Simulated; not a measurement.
**Geometry relaxation, with input and output: Si**

The run: geometry relaxation of Si (Fd-3m, 2 atoms in the cell). Method and program: DFT r2SCAN, scalar-relativistic, plane waves, PAW, no spin polarisation.

The structure derives from an entry of the Crystallography Open Database. Figures and captions count atoms from 1; the log counts them from 0 in places.

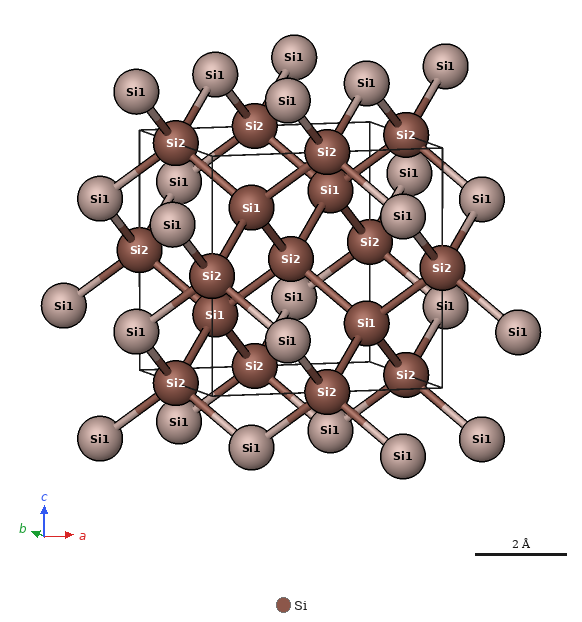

The starting structure (ball-and-stick view of the cell 4 times as large as that of the calculation, set on its symmetry axes, seen slightly off an axis; neighbours outside the cell are drawn fainter; atoms are numbered from 1 in the order of the input). Near neighbours in the crystal (not all of them lie inside the picture): Si has 4 Si at 2.30 Å.

Input:
```yaml
crystal:
  lattice:
    - [0.0, 2.660455218, 2.660455218]
    - [2.660455218, 0.0, 2.660455218]
    - [2.660455218, 2.660455218, 0.0]
  atoms:
    - { symbol: Si, position: [0.75, 0.75, 0.75] }
    - { symbol: Si, position: [0.5, 0.5, 0.5] }
basis:
  ecutwfc: 500
kpoints:
  mp_grid: { grid: [10, 10, 10] }
hamiltonian:
  xc: r2scan
scf:
  occupations: { method: fixed }
output:
  forces: true
  stress: true
  eigenvalues: true
relax:
  adjacent_minimum: "off"
  f_tol: 0.002
  max_steps: 60
  cell: { stress_tol: 0.02, p_target: 7.75 }
```

Run on 2 threads of Intel Xeon @ 2.50GHz (Skylake/Cascade Lake), 189 GiB of memory available, shared host.

Launch command:
```bash
dft run input.yaml --threads 2 --pin off --max-ram 5120MiB --backend cpu --events-out ev --progress --plain --runs-dir out
```

What the program printed:
```
Engine: dft, x86_64-unknown-linux-gnu
Pseudopotentials: kind: paw
Pseudopotential: Si, paw, valence charge 4, recommended cutoff 500 eV (meta_gga), Si.paw
Functional definition: r2SCAN
  parameter k0 = 0.174
  parameter k1 = 0.065
  parameter a1 = 4.9479
  exchange = r2scan_x(k0 = k0, k1 = k1, a1 = a1)
  correlation = r2scan_c
Crystal: 2 atoms, lattice volume = 37.662 Å³
Basis set: ecut = 500 eV, 941 PW (Γ), exchange–correlation on 120×120×120 points (64 copies of the dense FFT grid, shifted against one another)
Bands: 8, of which v1, the nominal top of the filled ones, is band 4 counted from 1 (3 counted from 0)
Symmetry: 48 space group operations
Space group: Fd-3m (ITA 227), of the structure as read, at distance tolerance 3.4e-5 Å
k-points: 47 of 1000
Non-local potential: Si, projectors of the file, l = 0: 2, l = 1: 2, l = 2: 2
PAW form: soft (Blöchl's): semilocal exchange-correlation on the pseudo side does not see the compensation charge
PAW frozen core: Si, regenerated for the run's functional (the file was generated under x = pbe(κ = 0.804, μ = 0.2195149727645171), c = pbe(β = 0.06672455060314922))
PAW one-centre angular grid: Si, 302 points (default); XC on 160 Gauss nodes
Initial density: superposition of atomic densities (neutral atoms: chi_scale 0, normalization atom), corrected by the library's trained network
Initial wavefunctions: pseudopotential atomic-orbital guess
Functional: x = r2scan, c = r2scan; τ floored in thin density (d = 2e-4 eV/Å³)
SCF iter   1: F=—  HF=-1278.052659 eV  |F-HF|=—  |Δ(HF+E_count)|=         —  Δρ=3.48e-3  dr2=2.75e-3  dr2_τ=1.55e-2  ethr=1.77e-3  ⟨swp⟩=4.1  Hψ=2727  notcnv=0  defer=80
preconditioner: auto → none  [insulator: Δε(μ)=0.626 eV  Ē_g=10.387 eV  n_scr=8 (ndim 8)  ℏωp=17.1 eV  f_vac=0.000  ε∞_Penn≈3.7]
SCF iter   2: F=—  HF=-1278.072128 eV  |F-HF|=—  |Δ(HF+E_count)|=   1.95e-2  Δρ=2.11e-3  dr2=1.03e-3  dr2_τ=6.31e-6  ethr=3.44e-5  ⟨swp⟩=2.0  Hψ=1044  notcnv=0  defer=85
SCF iter   3: F=—  HF=-1278.072133 eV  |F-HF|=—  |Δ(HF+E_count)|=   5.77e-6  Δρ=5.26e-4  dr2=6.16e-5  dr2_τ=1.24e-6  ethr=1.29e-5  ⟨swp⟩=2.0  Hψ=477  notcnv=0  defer=87
SCF iter   4: F=—  HF=-1278.072157 eV  |F-HF|=—  |Δ(HF+E_count)|=   2.38e-5  Δρ=1.27e-4  dr2=3.22e-6  dr2_τ=2.36e-8  ethr=7.70e-7  ⟨swp⟩=1.7  Hψ=478  notcnv=0  defer=60
SCF iter   5: F=—  HF=-1278.072159 eV  |F-HF|=—  |Δ(HF+E_count)|=   1.88e-6  Δρ=3.39e-5  dr2=2.22e-7  dr2_τ=2.13e-9  ethr=4.02e-8  ⟨swp⟩=1.8  Hψ=497  notcnv=0  defer=62
SCF iter   6: F=-1278.072159 eV  HF=-1278.072159 eV  |F-HF|=6.73e-10  |Δ(HF+E_count)|=   1.72e-7  Δρ=2.21e-6  dr2=9.25e-10  dr2_τ=4.77e-12  ethr=1.25e-9  ⟨swp⟩=7.4  Hψ=2568  notcnv=0
SCF 1 converged in 6 iterations: F = -1278.072159 eV  dr2 = 9.25e-10
  greatest PAW one-centre occupation: 0.650 electrons in one spin orbital (limit 2), on the Si atom at site 1 (counted from 0), in its partial waves of l = 0
relax step   1: F+E_penalty+E_count = -1278.07215930 eV  Δ(F+E_penalty+E_count) = +0.000e0 eV  max|allowed force component| = 1.272e-17 eV/Å  Δτ_max = 0.0000 Å  P = +7.693 GPa  Ω = 37.662 Å³  (6 SCF iters, dr2 threshold 1.00e-7 eV, accepted)
Crystal: 2 atoms, lattice volume = 37.647 Å³
Initial density: handed on by an earlier stage of this run
Initial wavefunctions: those handed on with the density
iter 1 solved again at ethr=3.25e-9 eV; its pass at ethr=3.10e-3 eV (dr2=2.60e-7 eV) is discarded
SCF iter   1: F=—  HF=-1278.071450 eV  |F-HF|=—  |Δ(HF+E_count)|=         —  Δρ=2.14e-5  dr2=2.60e-7  dr2_τ=5.42e-8  ethr=3.25e-9  ⟨swp⟩=1.8  Hψ=2744  notcnv=0
preconditioner: auto → none  [insulator: Δε(μ)=0.655 eV  Ē_g=10.371 eV  n_scr=8 (ndim 8)  ℏωp=17.1 eV  f_vac=0.000  ε∞_Penn≈3.7]
SCF iter   2: F=—  HF=-1278.071451 eV  |F-HF|=—  |Δ(HF+E_count)|=   4.56e-7  Δρ=1.07e-5  dr2=5.92e-8  dr2_τ=2.24e-10  ethr=3.25e-9  ⟨swp⟩=2.4  Hψ=563  notcnv=0
SCF iter   3: F=-1278.071451 eV  HF=-1278.071451 eV  |F-HF|=2.94e-10  |Δ(HF+E_count)|=   5.81e-9  Δρ=1.56e-6  dr2=1.23e-9  dr2_τ=8.42e-12  ethr=1.03e-10  ⟨swp⟩=4.2  Hψ=2434  notcnv=0
SCF 2 converged in 3 iterations: F = -1278.071451 eV  dr2 = 1.23e-9
relax step   2: F+E_penalty+E_count = -1278.07145052 eV  Δ(F+E_penalty+E_count) = +7.088e-4 eV  max|allowed force component| = 5.551e-17 eV/Å  Δτ_max = 0.0000 Å  P = +7.743 GPa  Ω = 37.647 Å³  energy of the carried Pulay correction = +7.482e-7 eV  (3 SCF iters, dr2 threshold 8.25e-9 eV, accepted)
Initial wavefunctions: pseudopotential atomic-orbital guess (no wavefunctions were taken with the density)
iter 1 solved again at ethr=7.79e-8 eV; its pass at ethr=3.10e-3 eV (dr2=6.23e-6 eV) is discarded
SCF iter   1: F=—  HF=-1278.071447 eV  |F-HF|=—  |Δ(HF+E_count)|=         —  Δρ=1.75e-6  dr2=1.38e-9  dr2_τ=1.85e-11  ethr=7.79e-8  ⟨swp⟩=2.9  Hψ=3836  notcnv=0  defer=85
eigensolver tolerance schedule: the retry pair's looser diagonalisation over-reported the residual by 4514.95 of it (diagonalisation noise at 0.13 of the residual, at the tolerance the schedule requests for it); recorded, not acted on — ethr = c·dr2/N_el stays at c = 1.0e-1
preconditioner: auto → none  [insulator: Δε(μ)=0.655 eV  Ē_g=10.370 eV  n_scr=8 (ndim 8)  ℏωp=17.1 eV  f_vac=0.000  ε∞_Penn≈3.7]
SCF iter   2: F=—  HF=-1278.071449 eV  |F-HF|=—  |Δ(HF+E_count)|=   2.23e-6  Δρ=5.67e-7  dr2=1.51e-10  dr2_τ=1.06e-12  ethr=1.73e-11  ⟨swp⟩=2.3  Hψ=582  notcnv=0  defer=77
SCF iter   3: F=-1278.071449 eV  HF=-1278.071449 eV  |F-HF|=3.64e-12  |Δ(HF+E_count)|=  2.73e-12  Δρ=6.96e-8  dr2=1.20e-12  dr2_τ=3.65e-14  ethr=1.00e-12  ⟨swp⟩=7.3  Hψ=2890  notcnv=0
SCF 3 converged in 3 iterations: F = -1278.071449 eV  dr2 = 1.20e-12
relax step   3: F+E_penalty+E_count = -1278.07144899 eV  Δ(F+E_penalty+E_count) = +1.528e-6 eV  max|allowed force component| = 4.626e-17 eV/Å  Δτ_max = 0.0000 Å  P = +7.743 GPa  Ω = 37.647 Å³  stress off target by 7.38e-3 GPa  SCF on the basis re-selected at this cell (its energy is not comparable with the rows above)  (3 SCF iters)
```

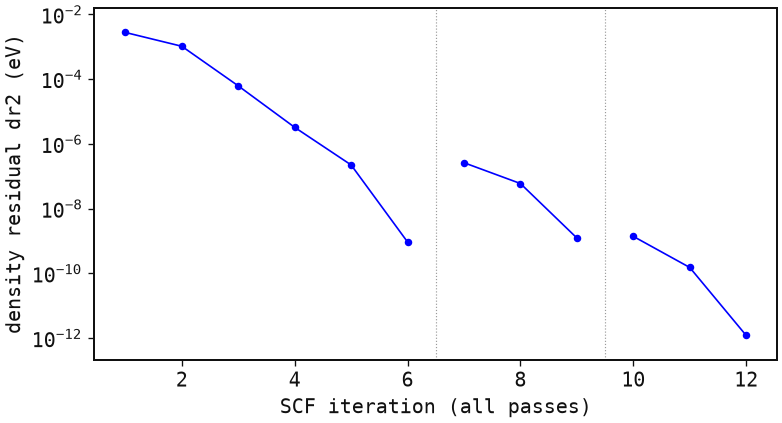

Convergence of the self-consistent field: density residual dr2 against the SCF iteration. The dotted lines part the SCF passes of the relaxation: geometry steps, rejected trials and re-solves on a re-selected basis. The passes take 6, 3 and 3 iterations.

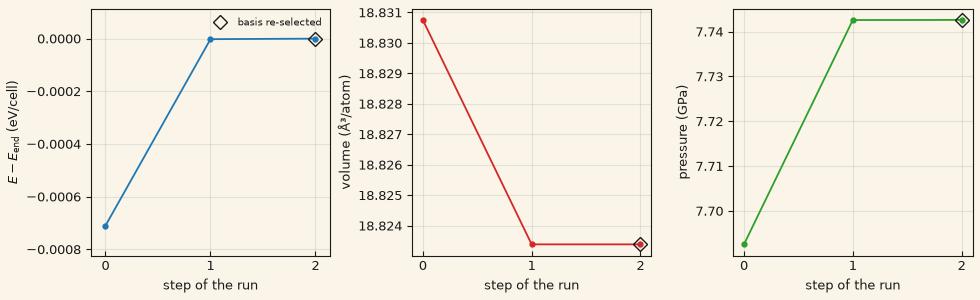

Progress of the relaxation, step by step (the first geometry is step 0 here and step 1 in the log). The atoms keep their places (all moves are under 0.005 Å). The lattice vectors keep their values. The space group stays Fd-3m (No. 227). The energy rises by 0.7 meV per cell of the calculation in 1 geometry step. With the target pressure of 7.75 GPa, the enthalpy E + pV changes by next to nothing (0.0 meV per cell of the calculation). All forces vanish by symmetry, so only the cell relaxes. The pressure goes from 7.69 to 7.74 GPa. A last SCF at the same geometry on a re-selected plane-wave basis shifts the energy by +0.0 meV per cell of the calculation.

```
basis re-selected at this cell: Δ(F+E_penalty+E_count) = +1.528e-6 eV, ΔP = +0.000 GPa vs the last step (what re-selecting the basis moved, of the pressure what is left beyond the Pulay correction that the steps carried, after the strain that the cell walked since its last selection, with what the two solves' SCF thresholds leave and, on support functions, any second-order correction that the steps lacked; it is no measure of the basis error at this ecutwfc). This SCF's stress stands 7.38e-3 GPa from its target on what of the cell is left free (relax.cell.stress_tol is 2.00e-2 GPa) and its largest allowed force component is 4.63e-17 eV/Å (relax.f_tol is 2.00e-3 eV/Å): within both
SCF converged after 3 iterations
Free energy (F): -1278.071449 eV
Harris-Foulkes:  -1278.071449 eV  (|F-HF|=3.64e-12)
Internal energy: -1278.071449 eV  (E = F + TS)
E sigma→0 (E₀):  -1278.071449 eV
Fermi energy:    6.827640 eV
--- Per-component energies (eV) ---
  E_band       = 10.702218
  E_kinetic    = 83.234663
  E_local      = -49.728323  (includes V_loc(G=0)·N_el)
  E_nonlocal   = 51.041432
  E_hartree    = 14.205618
  E_xc         = -104.112766
  E_vxc        = -100.978323  (∫ρ·V_xc dr)
  E_paw        = -1039.281551  (= ΣΔE_a)
  E_vpaw       = -5.218607  (= ΣTr[D̂ρ^β])
  E_aug_tail   = 0.000008  (compensation charges beyond the density's cutoff)
  E_vtau       = 3.940127  (kinetic-family band-sum trace: ∫τ·v_τ [+ j·A + Jᵃ·Aᵃ] dr)
  E_ewald      = -233.277664
  E_core_change = -0.152866  (= ΣΔE_core)
  E_smearing   = -0.000000  (= −TS)
  E_closure    = 0.000000  (closes the sum)
  Σ components = -1278.071449   (vs F -1278.071449, Δ=0.00e0)
--- Forces (eV/Å), atoms counted from 1 ---
  atom   1  Si    -0.00000000    -0.00000000     0.00000000
  atom   2  Si     0.00000000    -0.00000000    -0.00000000
  max |Σ_I F_I| component: 8.21e-17 eV/Å
--- Stress (GPa, compression-positive) ---
        7.742618      -0.000000      -0.000000
       -0.000000       7.742618      -0.000000
       -0.000000      -0.000000       7.742618
  P = ⅓ Tr σ = 7.7426 GPa (77.426 kbar)
--- Band table (eV; the first three rows and the last of 47) ---
  k-point 0: bands = ["-6.1625", "6.8276", "6.8276", "6.8276", "9.5928", "9.5928", "9.5928", "11.5812"]
  k-point 1: bands = ["-6.0173", "5.6378", "6.6034", "6.6034", "9.7841", "9.9229", "9.9229", "12.3666"]
  k-point 2: bands = ["-5.5882", "3.6245", "6.1779", "6.1779", "9.5699", "10.4799", "10.4799", "14.0926"]
  k-point 46: bands = ["-1.3751", "-1.3751", "2.6047", "2.6047", "10.5701", "10.5701", "13.3998", "13.3998"]
--- Relaxed structure (2 steps of the walk, 2 accepted, 1 SCFs on fresh bases) ---
  F+E_penalty+E_count = -1278.07144899 eV   max|allowed force component| = 4.626e-17 eV/Å   (the final SCF, on the basis selected at the relaxed cell)
  cell:  # Å, volume = 37.6468 Å³
    - [-1.910764512335845e-35, 2.660108329021113, 2.660108329021113]
    - [2.660108329021113, -7.643058049343387e-35, 2.660108329021113]
    - [2.660108329021113, 2.660108329021113, -1.9744566627470413e-34]
  atoms:
    - { symbol: Si, position: [0.7500000000000001, 0.7500000000000001, 0.7500000000000001] }
    - { symbol: Si, position: [0.5, 0.5, 0.5] }
```

Trajectory as extended XYZ (Å, eV, eV/Å), 3 frames, from step=1 to step=3:
```
2
Lattice="0.0000 2.6605 2.6605 2.6605 0.0000 2.6605 2.6605 2.6605 0.0000" Properties=species:S:1:pos:R:3:forces:R:3 step=1 energy=-1278.07216 pressure_GPa=7.69
Si    3.9907    3.9907    3.9907    0.0000   0.0000   0.0000
Si    2.6605    2.6605    2.6605    0.0000   0.0000   0.0000
2
Lattice="0.0000 2.6601 2.6601 2.6601 0.0000 2.6601 2.6601 2.6601 0.0000" Properties=species:S:1:pos:R:3:forces:R:3 step=2 energy=-1278.07145 pressure_GPa=7.74
Si    3.9902    3.9902    3.9902    0.0000   0.0000   0.0000
Si    2.6601    2.6601    2.6601    0.0000   0.0000   0.0000
2
Lattice="0.0000 2.6601 2.6601 2.6601 0.0000 2.6601 2.6601 2.6601 0.0000" Properties=species:S:1:pos:R:3:forces:R:3 step=3 energy=-1278.07145 pressure_GPa=7.74
Si    3.9902    3.9902    3.9902    0.0000   0.0000   0.0000
Si    2.6601    2.6601    2.6601    0.0000   0.0000   0.0000
```

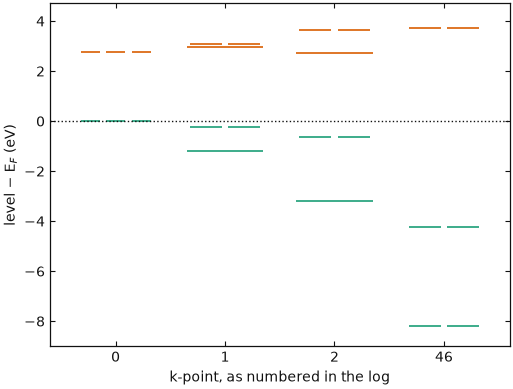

Kohn–Sham levels near the Fermi level (dotted) at the few k-points that the log prints; levels within 0.02 eV of each other stand side by side. Among these points the highest filled and lowest empty levels are 2.74 eV apart; the gap on the full mesh, 0.65 eV, has an edge at a point that isn't printed.

Results in brief:

```csv
quantity,value
outcome,converged
space group (tolerance 0.01 Å),Fd-3m (227)
electrons treated,8
free energy,−1278.0714 eV
Fermi energy,6.828 eV
gap on the k-point mesh,0.65 eV
pressure,7.74 GPa
final volume,37.65 Å³
largest force (length of the vector) at the end,under 0.001 eV/Å
final cell,"a = 3.762 Å, b = 3.762 Å, c = 3.762 Å, α = 60.00°, β = 60.00°, γ = 60.00°"
wall time,15 s (CPU time 15 s)
peak memory,0.45 GiB
```

Remarks:

The cell was relaxed to the target pressure of the input; what is minimised is then the enthalpy E + pV.
